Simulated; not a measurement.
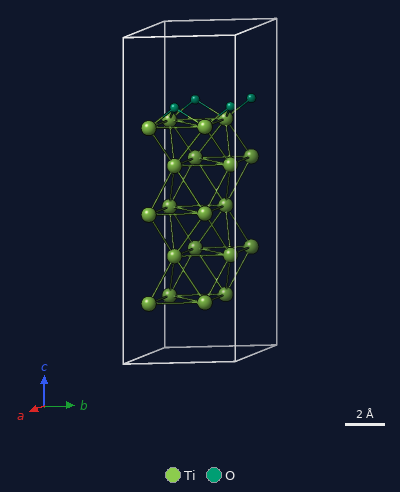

Figure 1. The structure as given in the input (ball-and-stick view of the 2 × 2 repeat of the cell, with the vacuum cut short, seen slightly off an axis).

Single-point calculation, with input and output: Ti5O

Ti5O (slab, 6 atoms in the cell), computed with DFT, PBE, plane waves, PAW, PAW set soft_1, no spin polarisation.

The structure derives from an entry of the Crystallography Open Database.

**Input**
```yaml
crystal:
  lattice:
    - [2.9381632086, 0.0, 0.0]
    - [-1.4690816043, 2.5445239791, 0.0]
    - [0.0, 0.0, 24.711706814]
  atoms:
    - { symbol: Ti, position: [0.6666666667, 0.3333333333, 0.1618666015] }
    - { symbol: Ti, position: [0.3333333333, 0.6666666667, 0.2559609806] }
    - { symbol: Ti, position: [0.6666666667, 0.3333333333, 0.3506708119] }
    - { symbol: Ti, position: [0.3333333333, 0.6666666667, 0.4475655916] }
    - { symbol: Ti, position: [0.6666666667, 0.3333333333, 0.5346335206] }
    - { symbol: O, position: [1.3333333333, 0.6666666667, 0.5711933975] }
kpoints:
  mp_grid: { grid: [9, 9, 1] }
hamiltonian:
  xc: pbe
  pseudopotentials: { kind: paw, paw: { folder: soft_1 } }
scf:
  occupations: { method: gaussian, width: 0.1 }
  lower_state_search: "off"
output:
  forces: true
  eigenvalues: true
efield:
  axis: 3
  dipole_correction: true
  ramp_width: 0.04
```

Run on 1 thread of Arm Neoverse V1, 24 GiB of memory available, shared host.

Launch command:
```bash
dft run input.yaml --threads 1 --pin off --max-ram 3072MiB --backend cpu --events-out ev --progress --plain --runs-dir out
```

**Output**
```
Engine: dft, aarch64-unknown-linux-gnu
Pseudopotentials: kind: paw
Pseudopotential: Ti, paw, valence charge 12, recommended cutoff 420 eV (normal), [file]
Pseudopotential: O, paw, valence charge 6, recommended cutoff 420 eV (normal), [file]
Functional definition: PBE
  parameter kappa = 0.804
  parameter beta = 0.06672455060314922
  exchange = pbe_x(kappa = kappa, mu = beta*pi^2/3)
  correlation = pbe_c(beta = beta)
Crystal: 6 atoms, lattice volume = 184.750 Å³
Basis set: ecut = 420 eV, 3563 PW (Γ), exchange–correlation on 40×40×360 points (8 copies of the dense FFT grid, shifted against one another)
Bands: 40, of which v1, the nominal top of the filled ones, is band 33 counted from 1 (32 counted from 0)
Symmetry: 6 space group operations
Space group: P3m1 (ITA 156), of the structure as read, at distance tolerance 5.7e-5 Å
k-points: 12 of 81 (time reversal used)
Non-local potential: Ti, projectors of the file, l = 0: 3, l = 1: 2, l = 2: 3, l = 3: 1
Non-local potential: O, projectors of the file, l = 0: 2, l = 1: 2, l = 2: 1
PAW form: soft (Blöchl's): semilocal exchange-correlation on the pseudo side does not see the compensation charge
PAW one-centre angular grid: Ti, 590 points (default); XC on 64 Gauss nodes
PAW one-centre angular grid: O, 110 points (default); XC on 64 Gauss nodes
Initial density: superposition of atomic densities (neutral atoms: chi_scale 0, normalization atom)
Initial wavefunctions: pseudopotential atomic-orbital guess
Functional: x = pbe(κ = 0.804, μ = 0.2195149727645171), c = pbe(β = 0.06672455060314922)
SCF iter   1: F=—  HF=-13070.558878 eV  |F-HF|=—  |Δ(HF+E_count)|=         —  Δρ=8.08e-2  dr2=8.32e1  ethr=3.10e-3  p=0.000 e·Å  D=9.25e-7 V/Å  ΔV_dip=-0.00 eV  dr2_dipole=4.10e1  V_vac-E_F(+/−)=8.30/8.30 eV  ⟨swp⟩=9.1  Hψ=2216  notcnv=0
efield: sawtooth ramp at fractional position 0.8465 (placed from the atoms, in the widest stretch of the axis that holds none; the zero of the levels goes with the place), width 0.0400; the density the first Hamiltonian is built on has a dipole p = 0.000 e·Å; the dipole correction subtracts the counter field D = 9.25e-7 V/Å, which shifts the + side's vacuum level by -0.00 eV against the − side's; the planar-averaged density in the ramp window peaks in size at 2.6e-6 e/Å³
preconditioner: auto → LDOS  [metal: Δε(μ)=0.055 eV  Ē_g=3.940 eV  σ=0.100 eV  W_gap=0.29  n_scr=18 (ndim 8)  ℏωp=13.4 eV  f_vac=0.448  D(μ)=5.35/eV (n_scr^D=18)  β→1.0]
SCF iter   2: F=—  HF=-13101.725696 eV  |F-HF|=—  |Δ(HF+E_count)|=    3.12e1  Δρ=2.02e-1  dr2=2.77e3  ethr=3.10e-3  p=-0.492 e·Å  D=-4.82e-1 V/Å  ΔV_dip=11.92 eV  dr2_dipole=2.28e3  V_vac-E_F(+/−)=5.24/-6.68 eV  ⟨swp⟩=16.2  Hψ=5292  notcnv=0  defer=16  recentre
SCF iter   3: F=—  HF=-13068.478607 eV  |F-HF|=—  |Δ(HF+E_count)|=    3.32e1  Δρ=5.61e-2  dr2=6.63e1  ethr=3.10e-3  p=0.009 e·Å  D=8.54e-3 V/Å  ΔV_dip=-0.21 eV  dr2_dipole=3.65e1  V_vac-E_F(+/−)=7.77/8.05 eV  ⟨swp⟩=13.1  Hψ=3141  notcnv=0  defer=19
SCF iter   4: F=—  HF=-13067.401737 eV  |F-HF|=—  |Δ(HF+E_count)|=    1.08e0  Δρ=2.15e-2  dr2=1.25e1  ethr=3.10e-3  p=0.344 e·Å  D=3.37e-1 V/Å  ΔV_dip=-8.33 eV  dr2_dipole=8.43e0  V_vac-E_F(+/−)=7.01/15.28 eV  ⟨swp⟩=10.6  Hψ=1735  notcnv=0  defer=17
SCF iter   5: F=—  HF=-13066.949571 eV  |F-HF|=—  |Δ(HF+E_count)|=   4.52e-1  Δρ=1.56e-2  dr2=4.29e0  ethr=3.10e-3  p=0.366 e·Å  D=3.59e-1 V/Å  ΔV_dip=-8.87 eV  dr2_dipole=4.67e-1  V_vac-E_F(+/−)=6.34/15.13 eV  ⟨swp⟩=4.6  Hψ=901  notcnv=0  defer=6
SCF iter   6: F=—  HF=-13066.429912 eV  |F-HF|=—  |Δ(HF+E_count)|=   5.20e-1  Δρ=9.46e-3  dr2=1.06e0  ethr=3.10e-3  p=0.152 e·Å  D=1.49e-1 V/Å  ΔV_dip=-3.68 eV  dr2_dipole=7.47e-1  V_vac-E_F(+/−)=6.16/9.83 eV  ⟨swp⟩=2.5  Hψ=588  notcnv=0  defer=7
SCF iter   7: F=—  HF=-13066.416480 eV  |F-HF|=—  |Δ(HF+E_count)|=   1.34e-2  Δρ=9.55e-3  dr2=9.33e-1  ethr=1.61e-3  p=-0.201 e·Å  D=-1.97e-1 V/Å  ΔV_dip=4.87 eV  dr2_dipole=1.34e-1  V_vac-E_F(+/−)=5.43/0.61 eV  ⟨swp⟩=3.8  Hψ=852  notcnv=0  defer=7
SCF iter   8: F=—  HF=-13066.316602 eV  |F-HF|=—  |Δ(HF+E_count)|=   9.99e-2  Δρ=4.37e-3  dr2=5.25e-1  ethr=1.41e-3  p=-0.167 e·Å  D=-1.63e-1 V/Å  ΔV_dip=4.04 eV  dr2_dipole=3.65e-1  V_vac-E_F(+/−)=5.23/1.25 eV  ⟨swp⟩=2.5  Hψ=664  notcnv=0  defer=9
SCF iter   9: F=—  HF=-13066.263239 eV  |F-HF|=—  |Δ(HF+E_count)|=   5.34e-2  Δρ=2.32e-3  dr2=6.85e-2  ethr=7.96e-4  p=-0.094 e·Å  D=-9.17e-2 V/Å  ΔV_dip=2.26 eV  dr2_dipole=1.10e-2  V_vac-E_F(+/−)=5.20/2.97 eV  ⟨swp⟩=2.3  Hψ=642  notcnv=0  defer=9
SCF iter  10: F=—  HF=-13066.252655 eV  |F-HF|=—  |Δ(HF+E_count)|=   1.06e-2  Δρ=1.18e-3  dr2=1.02e-2  ethr=1.04e-4  p=-0.053 e·Å  D=-5.16e-2 V/Å  ΔV_dip=1.28 eV  dr2_dipole=4.60e-3  V_vac-E_F(+/−)=5.26/4.00 eV  ⟨swp⟩=2.8  Hψ=666  notcnv=0  defer=10
SCF iter  11: F=—  HF=-13066.252737 eV  |F-HF|=—  |Δ(HF+E_count)|=   8.24e-5  Δρ=1.07e-3  dr2=1.34e-2  ethr=1.55e-5  p=-0.038 e·Å  D=-3.71e-2 V/Å  ΔV_dip=0.92 eV  dr2_dipole=4.31e-3  V_vac-E_F(+/−)=5.26/4.35 eV  ⟨swp⟩=2.3  Hψ=566  notcnv=0  defer=9
SCF iter  12: F=—  HF=-13066.252898 eV  |F-HF|=—  |Δ(HF+E_count)|=   1.61e-4  Δρ=3.59e-4  dr2=6.67e-3  ethr=1.55e-5  p=-0.038 e·Å  D=-3.75e-2 V/Å  ΔV_dip=0.93 eV  dr2_dipole=5.11e-3  V_vac-E_F(+/−)=5.26/4.34 eV  ⟨swp⟩=2.0  Hψ=522  notcnv=0  defer=9
SCF iter  13: F=—  HF=-13066.252961 eV  |F-HF|=—  |Δ(HF+E_count)|=   6.29e-5  Δρ=1.19e-4  dr2=4.71e-4  ethr=1.01e-5  p=-0.036 e·Å  D=-3.56e-2 V/Å  ΔV_dip=0.88 eV  dr2_dipole=4.10e-4  V_vac-E_F(+/−)=5.26/4.39 eV  ⟨swp⟩=1.6  Hψ=496  notcnv=0  defer=9
SCF iter  14: F=—  HF=-13066.252955 eV  |F-HF|=—  |Δ(HF+E_count)|=   5.53e-6  Δρ=5.94e-5  dr2=6.36e-5  ethr=7.13e-7  p=-0.035 e·Å  D=-3.42e-2 V/Å  ΔV_dip=0.85 eV  dr2_dipole=2.88e-5  V_vac-E_F(+/−)=5.27/4.42 eV  ⟨swp⟩=2.1  Hψ=597  notcnv=0  defer=9
SCF iter  15: F=—  HF=-13066.252960 eV  |F-HF|=—  |Δ(HF+E_count)|=   4.56e-6  Δρ=3.50e-5  dr2=7.44e-6  ethr=9.63e-8  p=-0.035 e·Å  D=-3.41e-2 V/Å  ΔV_dip=0.84 eV  dr2_dipole=1.85e-6  V_vac-E_F(+/−)=5.27/4.42 eV  ⟨swp⟩=2.0  Hψ=562  notcnv=0  defer=9
SCF iter  16: F=—  HF=-13066.252961 eV  |F-HF|=—  |Δ(HF+E_count)|=   1.00e-6  Δρ=1.47e-5  dr2=2.60e-6  ethr=1.13e-8  p=-0.035 e·Å  D=-3.40e-2 V/Å  ΔV_dip=0.84 eV  dr2_dipole=8.42e-7  V_vac-E_F(+/−)=5.27/4.43 eV  ⟨swp⟩=2.4  Hψ=620  notcnv=0  defer=9
SCF iter  17: F=—  HF=-13066.252961 eV  |F-HF|=—  |Δ(HF+E_count)|=   1.07e-7  Δρ=7.10e-6  dr2=5.31e-7  ethr=3.94e-9  p=-0.035 e·Å  D=-3.40e-2 V/Å  ΔV_dip=0.84 eV  dr2_dipole=2.18e-7  V_vac-E_F(+/−)=5.27/4.42 eV  ⟨swp⟩=1.6  Hψ=503  notcnv=0  defer=9
SCF iter  18: F=-13066.252961 eV  HF=-13066.252961 eV  |F-HF|=6.98e-8  |Δ(HF+E_count)|=   4.16e-8  Δρ=3.29e-6  dr2=7.69e-8  ethr=1.52e-10  p=-0.035 e·Å  D=-3.40e-2 V/Å  ΔV_dip=0.84 eV  dr2_dipole=1.90e-8  V_vac-E_F(+/−)=5.27/4.42 eV  ⟨swp⟩=16.7  Hψ=3268  notcnv=0
SCF 1 converged in 18 iterations: F = -13066.252961 eV  dr2 = 7.69e-8
  greatest PAW one-centre occupation: 0.999 electrons in one spin orbital (limit 2), on the Ti atom at site 2 (counted from 0), in its partial waves of l = 0
```

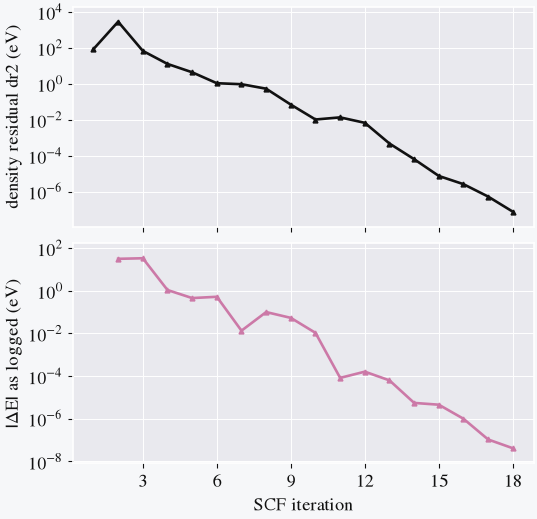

Figure 2. Convergence of the self-consistent field: density residual dr2 and size of the energy change against the SCF iteration. The residual comes down, with one marked jump up, by a factor of about 30, at step 2.

```
SCF converged after 18 iterations
Free energy (F): -13066.252961 eV
Harris-Foulkes:  -13066.252961 eV  (|F-HF|=6.98e-8)
Internal energy: -13066.197919 eV  (E = F + TS)
E sigma→0 (E₀):  -13066.225440 eV
Entropy (-TS):   -0.055042 eV (-9.174 meV/atom)
Fermi energy:    4.239234 eV
Dipole field:    D = -0.033845 V/Å  (p = -0.034556 e·Å, saw-weighted, corrected)
Work function:   Φ+ = 5.2629 eV   Φ− = 4.4265 eV
Levels:          The Fermi level and band energies are counted from a zero that moves with the ramp; work functions are not
--- Per-component energies (eV) ---
  E_band       = -1380.548815
  E_kinetic    = 1575.784553
  E_local      = -60728.846977  (includes V_loc(G=0)·N_el)
  E_nonlocal   = 355.313213
  E_hartree    = 29574.028256
  E_xc         = -652.210069
  E_vxc        = -818.372251  (∫ρ·V_xc dr)
  E_paw        = -5373.584704  (= ΣΔE_a)
  E_vpaw       = -912.705382  (= ΣTr[D̂ρ^β])
  E_aug_tail   = 0.000376  (compensation charges beyond the density's cutoff)
  E_efield     = 0.000585  (sawtooth field / dipole correction)
  E_vefield    = 0.205704  (∫n·V_field dr)
  E_ewald      = 22183.316847
  E_smearing   = -0.055042  (= −TS)
  E_closure    = 0.000000  (closes the sum)
  Σ components = -13066.252961   (vs F -13066.252961, Δ=0.00e0)
--- Forces (eV/Å), atoms counted from 1 ---
  atom   1  Ti     0.00000000     0.00000000     0.54298123
  atom   2  Ti     0.00000000    -0.00000000    -0.50190574
  atom   3  Ti     0.00000000     0.00000000     0.17570353
  atom   4  Ti     0.00000000    -0.00000000    -2.16710792
  atom   5  Ti     0.00000000     0.00000000     1.94203931
  atom   6  O      0.00000000    -0.00000000     0.00820164
  max |Σ_I F_I| component: 8.80e-5 eV/Å
--- Band table (eV; the first three rows and the last of 12) ---
  k-point 0: bands = ["-53.0667", "-52.6932", "-52.5394", "-52.4653", "-52.3854", "-29.4104", "-29.1632", "-29.1632", "-29.1479", "-28.9521", "-28.6637", "-28.6596", "-28.6596", "-28.5164", "-28.5164", "-28.5130", "-28.4649", "-28.4649", "-28.3909", "-28.3909", "-15.3299", "-2.0706", "-1.5184", "-1.0782", "-1.0782", "-0.6728", "0.4239", "1.3313", "3.8321", "4.1025", "4.4004", "4.6892", "4.8131", "4.8131", "4.9030", "4.9533", "4.9533", "5.0505", "5.0505", "5.3311"]
  k-point 1: bands = ["-53.0559", "-52.6843", "-52.5295", "-52.4586", "-52.3782", "-29.3912", "-29.2508", "-29.1794", "-29.1308", "-28.9454", "-28.7247", "-28.6730", "-28.6646", "-28.5596", "-28.5315", "-28.5298", "-28.4984", "-28.4752", "-28.4396", "-28.4021", "-15.2632", "-1.8907", "-1.3598", "-1.1567", "-1.0149", "-0.3329", "0.7410", "1.6221", "3.7496", "3.9639", "4.2792", "4.3562", "4.5954", "4.6971", "4.8577", "4.8820", "5.0139", "5.1496", "5.1865", "5.2202"]
  k-point 2: bands = ["-53.0283", "-52.6617", "-52.5038", "-52.4419", "-52.3599", "-29.4695", "-29.3296", "-29.2202", "-29.0903", "-28.9448", "-28.8544", "-28.7495", "-28.7068", "-28.6545", "-28.6047", "-28.5687", "-28.5459", "-28.5210", "-28.5019", "-28.4307", "-15.1066", "-1.8484", "-1.2895", "-0.8766", "-0.3002", "0.4777", "1.4696", "2.2737", "3.2583", "3.5400", "3.7984", "3.9794", "4.1959", "4.3811", "4.6037", "4.9078", "4.9400", "5.0147", "5.3945", "5.4711"]
  k-point 11: bands = ["-52.9613", "-52.6072", "-52.4357", "-52.4074", "-52.3158", "-29.7258", "-29.5362", "-29.2163", "-29.0191", "-29.0178", "-28.9927", "-28.8824", "-28.8636", "-28.8571", "-28.7578", "-28.7095", "-28.6869", "-28.6462", "-28.5966", "-28.5682", "-14.7813", "-1.8916", "-0.6293", "-0.5404", "2.3233", "2.7587", "2.9770", "2.9794", "3.0007", "3.0315", "3.2212", "3.4245", "3.5646", "4.0993", "4.3186", "4.3209", "4.4124", "4.5228", "5.2052", "5.6990"]
```

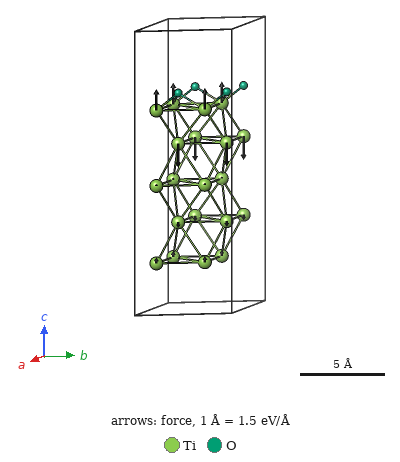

Figure 3. Forces on the atoms as black arrows (ball-and-stick view of the 2 × 2 repeat of the cell, with the vacuum cut short, seen slightly off an axis); the smallest are left out. The largest act on Ti4 (2.17 eV/Å); Ti5 (1.94 eV/Å). Atoms are counted from 1 in the order of the input and aren't labelled in the picture. The geometry is not a stationary point of this energy.

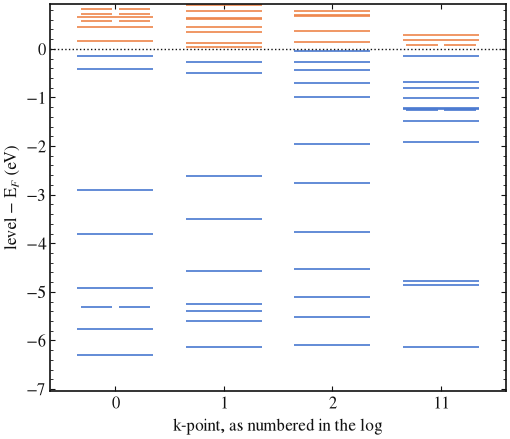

Figure 4. Kohn–Sham levels near the Fermi level (dotted) at the few k-points that the log prints; levels within 0.02 eV of each other stand side by side. The system is metallic on the full mesh.

**Results in brief**

```csv
quantity,value
outcome,converged
electrons treated,66
free energy,−13066.2530 eV
Fermi energy,4.239 eV
gap on the k-point mesh,none (metallic)
largest force (length of the vector),2.167 eV/Å
wall time,22 s
peak memory,0.37 GiB
```

**Remarks**

Settings noted for this run: scf.lower_state_search set to off; basis.ecutwfc removed.
